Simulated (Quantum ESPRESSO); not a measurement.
Two runs for the Be K edge of atom 2 in BeS (F-43m). Run A: Quantum ESPRESSO XSpectra, PBEsol, full core hole (charged cell), 12-atom cell with 5.9 Å between holes, 5×4×5 k points, dipole transitions, Lorentzian half width 0.4 eV. Run B differs in one choice.

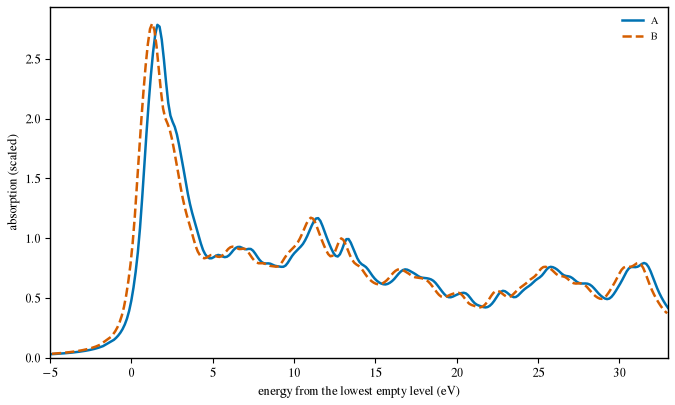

Energy from the lowest empty level; intensity scaled to a mean of 1 over the first 20 eV.

The database entry behind the starting cell differs from later determinations by our own check (0.1 to 0.3 % short, probably kX units), so it need not match the best structure at ambient conditions.

Question: What was changed?
a) the broadening
b) the k mesh of the spectrum
c) the k mesh of the field
d) the plane-wave cutoff

(c): run B changes the k-point spacing of the field to 0.6. Against the first run the r.m.s. difference is 17 %. A shift of -0.4 eV leaves 1 %. The highest intensity below 16 eV goes from 1.6 eV (2.78) to 1.3 eV (2.80). Other settings could leave a like mark; this is the one that was changed.

Measured cost of this study's runs, whether or not they are used above (PBEsol, BeS, cutoff 40 Ry), all on 4 MPI ranks of Intel Xeon 6975P-C (Granite Rapids), shared host:

| program | run | atoms | k-mesh | core hole | runs | wall time |
| --- | --- | --- | --- | --- | --- | --- |
| Quantum ESPRESSO's pw.x | SCF | 2 | 9×9×9 | – | 1 | 2.3 s |
| Quantum ESPRESSO's pw.x | SCF | 12 | 4×3×4 | FCH | 1 | 18 s |
| Quantum ESPRESSO's xspectra.x | absorption spectrum | 12 | 5×4×5 | FCH | 2 | 55 to 56 s each |
| Quantum ESPRESSO's pw.x | SCF | 12 | 3×2×3 | FCH | 1 | 9.1 s |

Each time is that of one step. Some steps read the files of earlier runs, which need not all be listed here.

[Hosts, paths, dates, database ids (printed as entryN), source tags and the programs' standing remarks are cut or masked in the printed files.]

[Lists of maxima count a maximum above −3 eV only where it reaches 4 % of the highest in the window and stands out from its surroundings by 2 % of it (1.5 % where it reaches 55 %); shoulders and weaker maxima are passed over, and of the rest the first, up to two pre-edge ones and the few strongest are named.]

[This study's Quantum ESPRESSO runs used version 7.5.]
